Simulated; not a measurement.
# Run report: Tl2O, single-point calculation

- system: Tl2O (R-3m, 6 atoms in the cell)
- method: DFT, PBE, plane waves, PAW, no spin polarisation

The structure derives from an entry of the Crystallography Open Database.

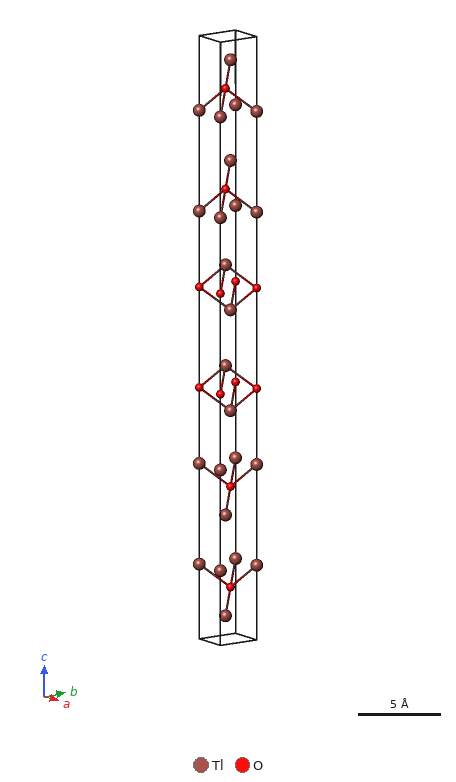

The input geometry (ball-and-stick view of the cell 3 times as large as that of the calculation, set on its symmetry axes, seen slightly off an axis). An atom can appear more than once, as a periodic image. Near neighbours in the periodic cell (some may lie outside the picture): Tl has 3 O at 2.54 to 2.55 Å; O has 6 Tl at 2.54 to 2.55 Å.

**Results in brief**

- outcome: converged
- space group (tolerance 0.01 Å): R-3m (166)
- electrons treated: 64
- free energy: −46909.8257 eV
- Fermi energy: 8.794 eV
- pressure: 2.55 GPa
- largest force (length of the vector): 0.003 eV/Å
- hardware: 4 threads of Arm Neoverse V2, 24 GiB of memory available, shared host
- wall time: 10 s (CPU time 40 s)
- peak memory: 0.71 GiB

**Notes**

Settings chosen away from the usual ones: kpoints.mp_grid.grid = [10, 10, 10], accuracy = "low". These settings are looser than, or depart from, a standard set-up, so the numbers are not reference values for this system. The input asks for low accuracy. Spin–orbit coupling is left out, which matters for Tl.

**The input**
```yaml
crystal:
  lattice:
    - [1.774419090731, 1.024461339688, 12.38096738348]
    - [-1.774419090731, 1.024461339688, 12.38096738348]
    - [-1.586229143379e-33, -2.048922679377, 12.38096738348]
  atoms:
    - { symbol: Tl, position: [0.2908577064318, 0.2908577064318, 0.2908577064318] }
    - { symbol: Tl, position: [0.7091422935682, 0.7091422935682, 0.7091422935682] }
    - { symbol: Tl, position: [0.123859660194, 0.123859660194, 0.123859660194] }
    - { symbol: Tl, position: [0.876140339806, 0.876140339806, 0.876140339806] }
    - { symbol: O, position: [0.416646100343, 0.416646100343, 0.416646100343] }
    - { symbol: O, position: [0.583353899657, 0.583353899657, 0.583353899657] }
basis:
  ecutwfc: 420
  ecutrho_ratio: 4
kpoints:
  mp_grid: { grid: [10, 10, 10] }
hamiltonian:
  xc: pbe
scf:
  occupations: { method: gaussian, width: 0.05 }
output:
  forces: true
  stress: true
  write_density: true
  write_potential: true
  elf: true
  volumetric_format: npy
accuracy: low
```

Run as:
```bash
dft run input.yaml --threads 4 --pin off --max-ram 8192MiB --backend cpu --events-out ev --progress --plain --runs-dir out
```

**Log**
```
basis.fft_grid_basis auto: the FFT boxes are laid along the combinations [[1, -1, 0], [0, 1, 0], [0, -1, 1]] of the cell's own vectors, 3.549, 12.549 and 3.549 Å long. The dense box has 24×90×24 points. Along the cell's own vectors, as sized, it would have 90×90×90, 14.06 times as many. Of the 12 symmetry operations that the crystal satisfies within crystal.symmetry.tolerance (time reversal apart; of a slab, those that keep its plane) the dense box along the cell's own vectors carries 12, and the one as laid loses 8 of those. basis.fft_grid_basis: typed keeps the cell's own vectors: state it where this run's energies or levels are differenced outside the engine with another run's, or held beside a run that keeps those vectors. Those combinations have planes normal to reciprocal vector 3, as the cell's own vectors have. Each planar average written beside output.write_density, output.write_potential has a row for each plane of the box: 24. The volumetric files lie along those combinations, not along the cell's own vectors: a cube or XSF file states them, and fields.json those of NumPy files.
Engine: dft, aarch64-unknown-linux-gnu
Pseudopotentials: kind: paw
Pseudopotential: Tl, paw, valence charge 13, recommended cutoff 420 eV (normal), Tl.paw
Pseudopotential: O, paw, valence charge 6, recommended cutoff 420 eV (normal), O.paw
Functional definition: PBE
  parameter kappa = 0.804
  parameter beta = 0.06672455060314922
  exchange = pbe_x(kappa = kappa, mu = beta*pi^2/3)
  correlation = pbe_c(beta = beta)
Crystal: 6 atoms, lattice volume = 135.039 Å³
Basis set: ecut = 420 eV, 2627 PW (Γ), FFT grids on a1−a2, a2, −a2+a3, exchange–correlation on 48×180×48 points (8 copies of the dense FFT grid, shifted against one another)
Bands: 39, of which v1, the nominal top of the filled ones, is band 32 counted from 1 (31 counted from 0)
Symmetry: 12 space group operations
Space group: R-3m (ITA 166), of the structure as read, at distance tolerance 5.1e-5 Å
k-points: 116 of 1000
Non-local potential: Tl, projectors of the file, l = 0: 2, l = 1: 2, l = 2: 2, l = 3: 1
Non-local potential: O, projectors of the file, l = 0: 2, l = 1: 2, l = 2: 1
PAW form: soft (Blöchl's): semilocal exchange-correlation on the pseudo side does not see the compensation charge
PAW one-centre angular grid: Tl, 590 points (default); XC on 64 Gauss nodes
PAW one-centre angular grid: O, 110 points (default); XC on 64 Gauss nodes
Initial density: superposition of atomic densities (neutral atoms: chi_scale 0, normalization atom), corrected by the library's trained network
Initial wavefunctions: pseudopotential atomic-orbital guess
Functional: x = pbe(κ = 0.804, μ = 0.2195149727645171), c = pbe(β = 0.06672455060314922)
SCF iter   1: F=—  HF=-46909.823835 eV  |F-HF|=—  |Δ(HF+E_count)|=         —  Δρ=2.39e-3  dr2=1.04e-2  ethr=1.77e-3  ⟨swp⟩=6.1  Hψ=16950  notcnv=0  defer=1
preconditioner: auto → Resta (q_TF=auto, 2.409 Å⁻¹)  ε∞=5.1  [insulator: Δε(μ)=0.357 eV  Ē_g=12.599 eV  σ=0.050 eV  W_gap=1.00  n_scr=38 (ndim 8)  ℏωp=25.6 eV  f_vac=0.006  D(μ)=0.00/eV (n_scr^D=0)  ε∞_Penn≈5.1]
SCF iter   2: F=—  HF=-46909.825735 eV  |F-HF|=—  |Δ(HF+E_count)|=   1.90e-3  Δρ=1.11e-3  dr2=1.87e-3  ethr=1.62e-5  ⟨swp⟩=2.6  Hψ=8917  notcnv=0  defer=29
SCF iter   3: F=—  HF=-46909.825686 eV  |F-HF|=—  |Δ(HF+E_count)|=   4.93e-5  Δρ=2.05e-4  dr2=7.65e-5  ethr=2.93e-6  ⟨swp⟩=2.0  Hψ=5162  notcnv=0  defer=29
SCF iter   4: F=—  HF=-46909.825729 eV  |F-HF|=—  |Δ(HF+E_count)|=   4.38e-5  Δρ=6.76e-5  dr2=7.98e-6  ethr=1.20e-7  ⟨swp⟩=2.3  Hψ=7310  notcnv=0  defer=29
SCF iter   5: F=—  HF=-46909.825732 eV  |F-HF|=—  |Δ(HF+E_count)|=   2.92e-6  Δρ=2.01e-5  dr2=9.50e-7  ethr=1.25e-8  ⟨swp⟩=3.0  Hψ=8181  notcnv=0  defer=29
SCF iter   6: F=-46909.825733 eV  HF=-46909.825733 eV  |F-HF|=1.24e-9  |Δ(HF+E_count)|=   5.41e-7  Δρ=4.83e-6  dr2=6.16e-8  ethr=1.56e-10  ⟨swp⟩=10.1  Hψ=33032  notcnv=0
SCF 1 converged in 6 iterations: F = -46909.825733 eV  dr2 = 6.16e-8
  greatest PAW one-centre occupation: 0.966 electrons in one spin orbital (limit 2), on the Tl atom at site 3 (counted from 0), in its partial waves of l = 2
```

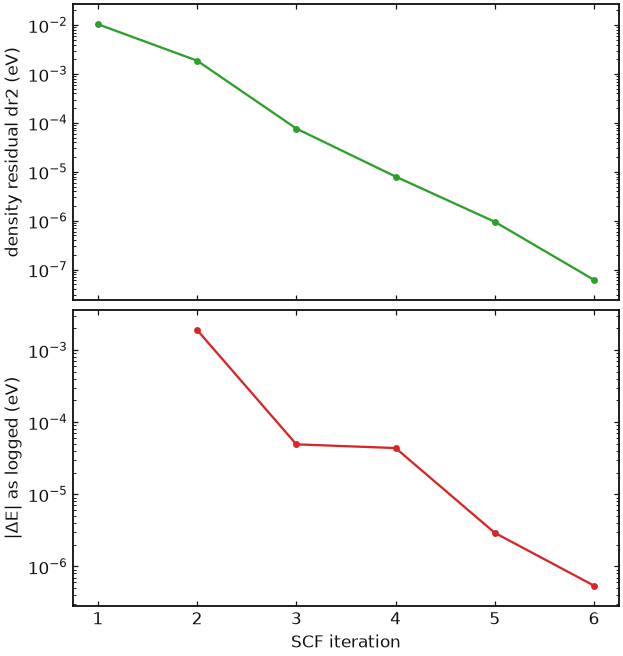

Convergence of the self-consistent field: density residual dr2 and size of the energy change against the SCF iteration. The residual falls at every step.

```
SCF converged after 6 iterations
Free energy (F): -46909.825733 eV
Harris-Foulkes:  -46909.825733 eV  (|F-HF|=1.24e-9)
Internal energy: -46909.825733 eV  (E = F + TS)
E sigma→0 (E₀):  -46909.825733 eV
Fermi energy:    8.794437 eV
--- Per-component energies (eV) ---
  E_band       = 3.604141
  E_kinetic    = 1681.723550
  E_local      = -4516.202642  (includes V_loc(G=0)·N_el)
  E_nonlocal   = 1367.223943
  E_hartree    = 1693.391741
  E_xc         = -1071.196335
  E_vxc        = -757.189360  (∫ρ·V_xc dr)
  E_paw        = -40970.269190  (= ΣΔE_a)
  E_vpaw       = -1158.742147  (= ΣTr[D̂ρ^β])
  E_aug_tail   = 0.004829  (compensation charges beyond the density's cutoff)
  E_ewald      = -5094.501630
  E_smearing   = -0.000000  (= −TS)
  E_closure    = -0.000000  (closes the sum)
  Σ components = -46909.825733   (vs F -46909.825733, Δ=0.00e0)
--- Forces (eV/Å), atoms counted from 1 ---
  atom   1  Tl    -0.00000000    -0.00000000     0.00333353
  atom   2  Tl     0.00000000     0.00000000    -0.00333353
  atom   3  Tl     0.00000000     0.00000000    -0.00015309
  atom   4  Tl    -0.00000000    -0.00000000     0.00015309
  atom   5  O     -0.00000000    -0.00000000     0.00337741
  atom   6  O      0.00000000     0.00000000    -0.00337741
  max |Σ_I F_I| component: 4.63e-18 eV/Å
--- Stress (GPa, compression-positive) ---
        2.572428      -0.000000       0.000000
       -0.000000       2.572428       0.000000
        0.000000       0.000000       2.512389
  P = ⅓ Tr σ = 2.5524 GPa (25.524 kbar)
--- Band table (eV; the first three rows and the last of 116) ---
  k-point 0: bands = ["-8.4570", "-8.4506", "-2.1168", "-2.0766", "-2.0387", "-2.0387", "-2.0312", "-2.0312", "-2.0014", "-1.9925", "-1.9656", "-1.9656", "-1.9609", "-1.9609", "-1.7633", "-1.7633", "-1.7025", "-1.7025", "-1.6994", "-1.6994", "-1.6402", "-1.6402", "1.0851", "1.7326", "2.5166", "3.4348", "6.9258", "7.0958", "7.0958", "7.1030", "7.1030", "8.6354", "9.0619", "12.8079", "13.5791", "17.0328", "17.0328", "17.6232", "17.6232"]
  k-point 1: bands = ["-8.4321", "-8.4267", "-2.0891", "-2.0570", "-2.0330", "-2.0204", "-2.0057", "-2.0029", "-1.9951", "-1.9748", "-1.9732", "-1.9471", "-1.9350", "-1.9278", "-1.7945", "-1.7773", "-1.7353", "-1.7335", "-1.6837", "-1.6756", "-1.6452", "-1.6358", "1.2371", "1.8432", "2.6400", "3.4001", "6.7529", "6.9843", "7.0507", "7.0598", "7.1316", "8.6152", "9.5973", "12.9972", "13.4656", "15.6868", "16.6605", "16.7242", "16.7827"]
  k-point 2: bands = ["-8.3673", "-8.3640", "-2.0972", "-2.0680", "-2.0453", "-2.0154", "-1.9814", "-1.9538", "-1.9285", "-1.9073", "-1.9066", "-1.8675", "-1.8673", "-1.8446", "-1.8397", "-1.7863", "-1.7620", "-1.7483", "-1.6842", "-1.6604", "-1.6421", "-1.6304", "1.7044", "2.1341", "3.0026", "3.3135", "6.2812", "6.9314", "6.9419", "7.0271", "7.3375", "8.5105", "10.5849", "12.7135", "13.3867", "13.8272", "14.4658", "15.4458", "15.7437"]
  k-point 115: bands = ["-8.4539", "-8.4537", "-2.1012", "-2.0958", "-2.0450", "-2.0450", "-2.0240", "-2.0240", "-1.9968", "-1.9941", "-1.9727", "-1.9727", "-1.9535", "-1.9535", "-1.7473", "-1.7473", "-1.7448", "-1.7448", "-1.6614", "-1.6614", "-1.6530", "-1.6530", "1.3107", "1.3503", "3.0401", "3.0411", "7.0965", "7.0965", "7.1027", "7.1027", "7.4829", "7.4848", "10.7355", "10.7580", "16.0648", "16.1554", "17.2597", "17.2597", "17.2660"]
```

**File rho_z.tsv**
```
# z_ang	rho[e/angstrom^3]
# format = dft-planar-average/11
# lattice	1.774419091	1.024461340	12.380967383
# lattice	-1.774419091	1.024461340	12.380967383
# lattice	-0.000000000	-2.048922679	12.380967383
# sites	6
# site	81	-0.000000000	-0.000000000	10.803299330
# site	81	-0.000000000	-0.000000000	26.339602821
# site	81	-0.000000000	-0.000000000	4.600507239
# site	81	-0.000000000	-0.000000000	32.542394911
# site	8	-0.000000000	-0.000000000	15.475445336
# site	8	-0.000000000	-0.000000000	21.667456814
0.000000	4.247649e-1
0.522890	4.304707e-1
1.045780	4.449888e-1
1.568670	4.621086e-1
2.091560	4.763211e-1
2.614450	4.866256e-1
3.137340	4.948829e-1
3.660230	5.003908e-1
4.183120	4.993885e-1
4.706010	4.910698e-1
5.228900	4.803819e-1
5.751790	4.729680e-1
6.274680	4.705759e-1
6.797570	4.729680e-1
7.320460	4.803819e-1
7.843350	4.910698e-1
8.366240	4.993885e-1
8.889130	5.003908e-1
9.412020	4.948829e-1
9.934910	4.866256e-1
10.457800	4.763211e-1
10.980690	4.621086e-1
11.503580	4.449888e-1
12.026470	4.304707e-1
```

**File v_z.tsv**
```
# z_ang	v_es[eV]	v_tot[eV]
# format = dft-planar-average/11
# xc	pbe
# density_cutoff_ev	1680
# datasets	Tl=:simpson_from_first_knot:soft	O=:simpson_from_first_knot:soft
# lattice	1.774419091	1.024461340	12.380967383
# lattice	-1.774419091	1.024461340	12.380967383
# lattice	-0.000000000	-2.048922679	12.380967383
# sites	6
# site	81	-0.000000000	-0.000000000	10.803299330
# site	81	-0.000000000	-0.000000000	26.339602821
# site	81	-0.000000000	-0.000000000	4.600507239
# site	81	-0.000000000	-0.000000000	32.542394911
# site	8	-0.000000000	-0.000000000	15.475445336
# site	8	-0.000000000	-0.000000000	21.667456814
0.000000	4.114301e0	-5.696066e0
0.522890	4.096653e0	-5.720741e0
1.045780	4.125876e0	-5.709257e0
1.568670	4.273851e0	-5.586403e0
2.091560	4.509447e0	-5.390090e0
2.614450	4.656883e0	-5.298503e0
3.137340	4.701028e0	-5.308843e0
3.660230	4.814814e0	-5.228119e0
4.183120	5.039574e0	-5.020513e0
4.706010	5.238030e0	-4.845401e0
5.228900	5.275372e0	-4.835869e0
5.751790	5.215116e0	-4.911019e0
6.274680	5.169528e0	-4.959436e0
6.797570	5.215116e0	-4.911019e0
7.320460	5.275372e0	-4.835869e0
7.843350	5.238030e0	-4.845401e0
8.366240	5.039574e0	-5.020513e0
8.889130	4.814814e0	-5.228119e0
9.412020	4.701028e0	-5.308843e0
9.934910	4.656883e0	-5.298503e0
10.457800	4.509447e0	-5.390090e0
10.980690	4.273851e0	-5.586403e0
11.503580	4.125876e0	-5.709257e0
12.026470	4.096653e0	-5.720741e0
```
